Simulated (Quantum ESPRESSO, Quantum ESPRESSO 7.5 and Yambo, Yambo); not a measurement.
**A GW chain in Yambo: Diamond (Fd-3m, 2 atoms a cell)**

Wanted: ground state, empty states, screening and self-energy for Diamond (Fd-3m, 2 atoms a cell).

Main program and level: Quantum ESPRESSO 7.5 and Yambo 5.3.0; PBE and many-body steps on it, plane waves.

**What was measured.**

- Gap 5.47 eV: experimental band gap used as input; bulk crystal (quoted in “Enhanced Electron Emission Performance and Air‐Surface Stability in ScO‐Terminated Diamond for Thermionic Energy Converters”, 2024, pmc:11600692).

- Gap 5.5 eV: band gap, experimental literature value; bulk crystal (quoted in “Fermi level pinning by defects can explain the large reported carbon 1s binding energy variations in diamond”, 2019, arxiv:1902.02958).

Most raw output is cut from this account.

### 1. The starting structure

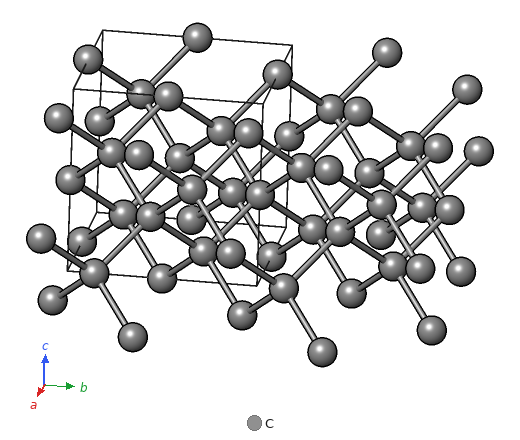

The cell as given, slightly off an axis (carbon grey). 2×2×1 cells are drawn. This picture shows the conventional cell, with its axes. Some periodic images of atoms are drawn too.

Coordinates:

```cif
data_structure
_symmetry_space_group_name_H-M 'Fd-3m:1'
_symmetry_Int_Tables_number 227
_cell_length_a 3.5667
_cell_length_b 3.5667
_cell_length_c 3.5667
_cell_angle_alpha 90.000
_cell_angle_beta 90.000
_cell_angle_gamma 90.000
_cell_volume 45.37
loop_
_atom_site_label
_atom_site_type_symbol
_atom_site_symmetry_multiplicity
_atom_site_Wyckoff_symbol
_atom_site_fract_x
_atom_site_fract_y
_atom_site_fract_z
_atom_site_occupancy
C1 C 8 b 0.00000 0.00000 0.50000 1
```

The cell and positions come from the Crystallography Open Database and are kept as given unless a step says otherwise.

### 2. Ground state

This step: Quantum ESPRESSO 7.5; DFT, PBE, plane waves, norm-conserving pseudopotentials.

The ground-state density comes first.

pw.in reads:

```
&control
  calculation = 'scf'
  prefix = 'x'
  outdir = 'o'
  pseudo_dir = 'pseudo'
/
&system
  ibrav = 0
  nat = 2
  ntyp = 1
  ecutwfc = 74.0
  nbnd = 9
  force_symmorphic = .true.
/
&electrons
  conv_thr = 1e-10
  electron_maxstep = 80
  mixing_beta = 0.5
/
ATOMIC_SPECIES
  C 12.011 C.upf
CELL_PARAMETERS angstrom
  -0.0000000000 1.7833700000 1.7833700000
  1.7833700000 -0.0000000000 1.7833700000
  1.7833700000 1.7833700000 0.0000000000
ATOMIC_POSITIONS crystal
  C 0.0000000000 0.0000000000 0.0000000000
  C 0.2500000000 0.2500000000 0.2500000000
K_POINTS automatic
  10 10 10 0 0 0
```

On the command line:

```console
> OMP_NUM_THREADS=1 mpirun -n 4 pw.x -nk 4 -in pw.in > pw.out
```

The job ended after 2.1 s (4 MPI ranks of Arm Neoverse V1, shared host; peak memory 0.18 GiB).

This step gave:

| Item | Value |
| --- | --- |
| total energy | -327.5613 eV |
| gap | 4.229 eV |
| k of the valence top | 0, 0, 0 |
| k of the conduction bottom | 0, 0.4, 0.4 |
| least direct gap | 5.626 eV |

The gap is indirect, with the least direct gap 1.40 eV higher.

### 3. Bands along the symmetry lines

The cheap functional maps the bands first; the places of the edges decide which points the dearer methods must see.

pw.in reads:

```
&control
  calculation = 'bands'
  prefix = 'x'
  outdir = 'o'
  pseudo_dir = 'pseudo'
/
&system
  ibrav = 0
  nat = 2
  ntyp = 1
  ecutwfc = 74.0
  nbnd = 10
  force_symmorphic = .true.
/
&electrons
  conv_thr = 1e-9
  electron_maxstep = 80
  diago_full_acc = .true.
  diago_thr_init = 5e-6
/
ATOMIC_SPECIES
  C 12.011 C.upf
CELL_PARAMETERS angstrom
  -0.0000000000 1.7833700000 1.7833700000
  1.7833700000 -0.0000000000 1.7833700000
  1.7833700000 1.7833700000 0.0000000000
ATOMIC_POSITIONS crystal
  C 0.0000000000 0.0000000000 0.0000000000
  C 0.2500000000 0.2500000000 0.2500000000
K_POINTS crystal
  50
  0.00000000 0.00000000 0.00000000 1
  0.06250000 0.00000000 0.06250000 1
  0.12500000 0.00000000 0.12500000 1
  0.18750000 0.00000000 0.18750000 1
  0.25000000 0.00000000 0.25000000 1
  0.31250000 0.00000000 0.31250000 1
  0.37500000 0.00000000 0.37500000 1
  0.43750000 0.00000000 0.43750000 1
  0.50000000 0.00000000 0.50000000 1
  0.51562500 0.03125000 0.51562500 1
  0.53125000 0.06250000 0.53125000 1
  0.54687500 0.09375000 0.54687500 1
  0.56250000 0.12500000 0.56250000 1
  0.57812500 0.15625000 0.57812500 1
  0.59375000 0.18750000 0.59375000 1
  0.60937500 0.21875000 0.60937500 1
  0.62500000 0.25000000 0.62500000 1
  0.37500000 0.37500000 0.75000000 1
  0.32812500 0.32812500 0.65625000 1
  0.28125000 0.28125000 0.56250000 1
  0.23437500 0.23437500 0.46875000 1
  0.18750000 0.18750000 0.37500000 1
  0.14062500 0.14062500 0.28125000 1
  0.09375000 0.09375000 0.18750000 1
  0.04687500 0.04687500 0.09375000 1
  0.00000000 0.00000000 0.00000000 1
  0.06250000 0.06250000 0.06250000 1
  0.12500000 0.12500000 0.12500000 1
  0.18750000 0.18750000 0.18750000 1
  0.25000000 0.25000000 0.25000000 1
  0.31250000 0.31250000 0.31250000 1
  0.37500000 0.37500000 0.37500000 1
  0.43750000 0.43750000 0.43750000 1
  0.50000000 0.50000000 0.50000000 1
  0.50000000 0.46875000 0.53125000 1
  0.50000000 0.43750000 0.56250000 1
  0.50000000 0.40625000 0.59375000 1
  0.50000000 0.37500000 0.62500000 1
  0.50000000 0.34375000 0.65625000 1
  0.50000000 0.31250000 0.68750000 1
  0.50000000 0.28125000 0.71875000 1
  0.50000000 0.25000000 0.75000000 1
  0.50000000 0.21875000 0.71875000 1
  0.50000000 0.18750000 0.68750000 1
  0.50000000 0.15625000 0.65625000 1
  0.50000000 0.12500000 0.62500000 1
  0.50000000 0.09375000 0.59375000 1
  0.50000000 0.06250000 0.56250000 1
  0.50000000 0.03125000 0.53125000 1
  0.50000000 0.00000000 0.50000000 1
```

The job ended after 1.2 s (4 MPI ranks; peak memory 0.05 GiB; 4.6 s of CPU time).

Numbers from this step:

* gap: 4.190 eV
* k of the valence top: 0, 0, 0
* k of the conduction bottom: 0.375, 0, 0.375
* least direct gap: 5.626 eV

The gap is 4.190 eV, −0.039 eV from the run before at this level.

Electronic bands along the path, in eV, zero at the top of the highest filled band; v1 is the highest filled band, c1 the lowest empty one:

```
    point      v4      v3     v2     v1     c1     c2     c3     c4
        Γ  -21.49    0.00   0.00   0.00   5.63   5.63   5.63  13.33
        X  -12.78  -12.78  -6.32  -6.32   4.83   4.83  16.82  16.82
        U  -12.99  -11.74  -9.33  -5.38   5.74  10.80  14.39  15.64
jump to K  -12.99  -11.74  -9.33  -5.38   5.74  10.80  14.39  15.64
        Γ  -21.49    0.00   0.00   0.00   5.63   5.63   5.63  13.33
        L  -15.71  -13.39  -2.81  -2.81   8.52   8.52   8.89  15.71
        W  -11.99  -11.99  -8.33  -8.33  10.68  10.68  12.35  12.35
        X  -12.78  -12.78  -6.32  -6.32   4.83   4.83  16.82  16.82
```

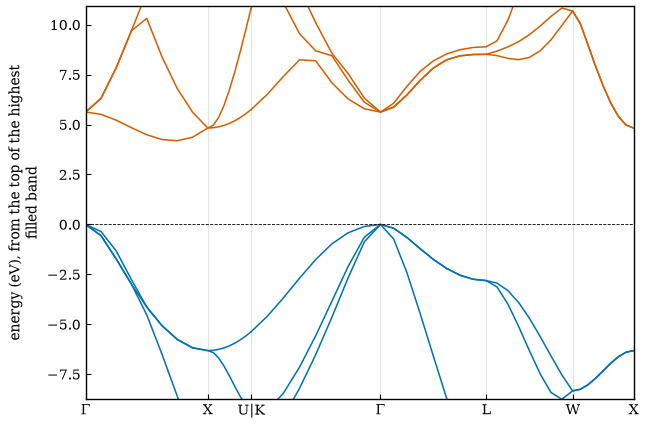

Electronic bands along the path; lines of filled and empty bands in two colours.

### 4. Empty states on the mesh, 6×6×6 mesh, 29 bands

The sums over transitions need many empty states on a uniform mesh; this step solves for them.

pw.in reads:

```
&control
  calculation = 'nscf'
  prefix = 'x'
  outdir = 'o'
  pseudo_dir = 'pseudo'
/
&system
  ibrav = 0
  nat = 2
  ntyp = 1
  ecutwfc = 74.0
  nbnd = 29
  force_symmorphic = .true.
/
&electrons
  conv_thr = 1e-9
  electron_maxstep = 80
  diago_full_acc = .true.
  diago_thr_init = 5e-6
/
ATOMIC_SPECIES
  C 12.011 C.upf
CELL_PARAMETERS angstrom
  -0.0000000000 1.7833700000 1.7833700000
  1.7833700000 -0.0000000000 1.7833700000
  1.7833700000 1.7833700000 0.0000000000
ATOMIC_POSITIONS crystal
  C 0.0000000000 0.0000000000 0.0000000000
  C 0.2500000000 0.2500000000 0.2500000000
K_POINTS automatic
  6 6 6 0 0 0
```

The job ended after 1.2 s (4 MPI ranks; peak memory 0.05 GiB; 4.6 s of CPU time).

This step gave:

| Property | Result |
| --- | --- |
| gap | 4.207 eV |
| k of the valence top | 0, 0, 0 |
| k of the conduction bottom | 0, 0.3333, 0.3333 |
| least direct gap | 5.626 eV |
| k points computed | 16 |
| lowest point of the top converged band, above the valence top | 77.6833 eV |

On this mesh the gap is 4.207 eV.

### 5. Conversion and set-up

This step: Yambo 5.3.0; conversion and set-up on PBE, plane waves, norm-conserving pseudopotentials.

The states are converted to the many-body program's format and the q mesh is built.

On the command line:

```console
> (cd o/x.save; p2y > p2y.log; mv SAVE ../..); yambo > setup.log
```

### 6. Screening and self-energy, 6×6×6 mesh, 29 bands, screening to 129.3 eV

G0W0 replaces the xc potential by the self-energy, built once from these orbitals. Only a window of levels is corrected, while the sums run over the empty bands that the input names.

This step: G0W0 on PBE, plane waves, norm-conserving pseudopotentials.

gw1.in reads:

```
HF_and_locXC
gw0
dyson
ppa
em1d
rim_cut
RandQpts= 1000000
RandGvec= 1 RL
EXXRLvcs= 74 Ry
VXCRLvcs= 296 Ry
Chimod= "HARTREE"
% BndsRnXp
 1 | 29 |
%
NGsBlkXp= 9.5 Ry
% LongDrXp
 1 | 1 | 1 |
%
% GbndRnge
 1 | 29 |
%
DysSolver= "n"
ExtendOut
PPAPntXp= 27.21138 eV
% QPkrange
 1 | 16 | 2 | 8 |
%
```

On the command line:

```console
> OMP_NUM_THREADS=1 mpirun -n 4 yambo -F gw1.in -J gw1 -C gw1 > gw1.log
```

Numbers from this step:

- G0W0 gap on the mesh: 5.455 eV
- starting gap on the mesh: 4.207 eV
- k of the valence top: 0, 0, 0
- k of the conduction bottom: 0, 0.3333, 0.3333
- least direct G0W0 gap on the computed points: 7.368 eV
- Z at the valence top: 0.8331
- Z at the conduction bottom: 0.842

The gap on the mesh goes from 4.21 eV to 5.46 eV, a correction of +1.25 eV. The start differs from the 4.23 eV found before because the two sample other k points.

Limits: finite bands, cutoff and mesh; coarse k mesh. v1 is the top filled band, c1 the lowest empty one. The levels before and after the correction (eV, zero at the valence-band top of each column):

|  | conduction bottom | valence top |
| --- | --- | --- |
| Kohn-Sham | 4.21 | 0.00 |
| G0W0 | 5.46 | 0.00 |

```csv
,level,energy (eV)
Kohn-Sham,Γ v3-v1,0.000
Kohn-Sham,Γ c1-c3,5.626
Kohn-Sham,Γ c4,13.329
Kohn-Sham,(0 0.333 0.333) v3,-7.186
Kohn-Sham,(0 0.333 0.333) v2-v1,-5.324
Kohn-Sham,(0 0.333 0.333) c1,4.207
Kohn-Sham,(0 0.333 0.333) c2,7.817
Kohn-Sham,(0 0.333 0.333) c3-c4,14.074
G0W0,Γ v3-v1,0.000
G0W0,Γ c1-c3,7.368
G0W0,Γ c4,14.778
G0W0,(0 0.333 0.333) v3,-7.930
G0W0,(0 0.333 0.333) v2-v1,-5.733
G0W0,(0 0.333 0.333) c1,5.455
G0W0,(0 0.333 0.333) c2,9.027
G0W0,(0 0.333 0.333) c3-c4,16.311
```

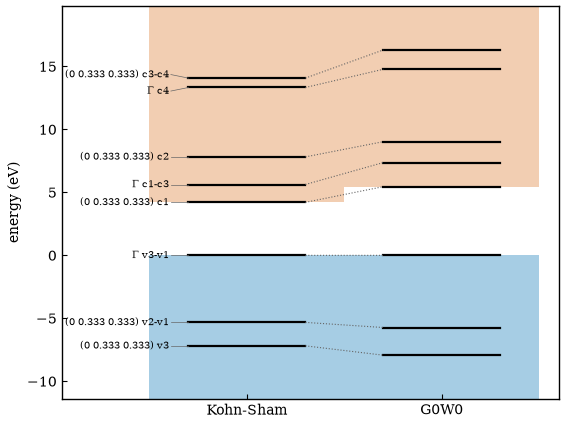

Levels before and after the correction. Shaded: valence and conduction bands.

### 7. Where the time went

Times are wall times on the hardware named with each run, good to a factor of about two.

```
                          step   time  memory (GiB)
                  ground state  2.1 s          0.18
bands along the symmetry lines  1.2 s          0.05
      empty states on the mesh  1.2 s          0.05
```

### 8. Results

```yaml
pbe_gap: 4.19 eV, indirect
g0w0_gap_on_the_mesh: 5.46 eV
gw_settings: 6×6×6 mesh, 29 bands, screening to 129.3 eV, Godby-Needs plasmon pole
known_limits: not at the basis limit; coarse k mesh
```

What this shows: G0W0 moves the gap on the mesh from 4.21 eV to 5.46 eV (+1.25 eV), with Z of 0.83 and 0.84 at the edges. The dearest step here is «screening and self-energy». Against experiment, by G0W0@PBE: the gap of 5.44 eV lies −0.03 eV from the measured 5.47 eV (kind not stated, quoted 2024); the gap of 5.44 eV lies −0.06 eV from the measured 5.5 eV (kind not stated, quoted 2019). The calculation has static nuclei and no excitons; a measured gap holds zero-point and thermal motion, which mostly lowers it. Bands and cutoff are finite, so the gap is not at the basis limit. The miss can reach some tenths of an eV and take either sign; the mesh is an error of its own. The 6×6×6 mesh is coarse for this cell, which bears on the long-range parts of exchange and screening.

[Paths, hosts, dates, memory and timing lines, banners, echoed tables and standing remarks are left out of the program output.]

[Logs are printed without paths, hosts, clocks, repeated set-up lines and the standing remarks that a program may print on its own settings, such as how far it seeks lower states.]

[Runs of the session that timed out or met a known fault of the program may be left out.]

[Hosts, paths, dates, database ids (printed as entryN), source tags and the programs' standing remarks are cut or masked in the printed files.]
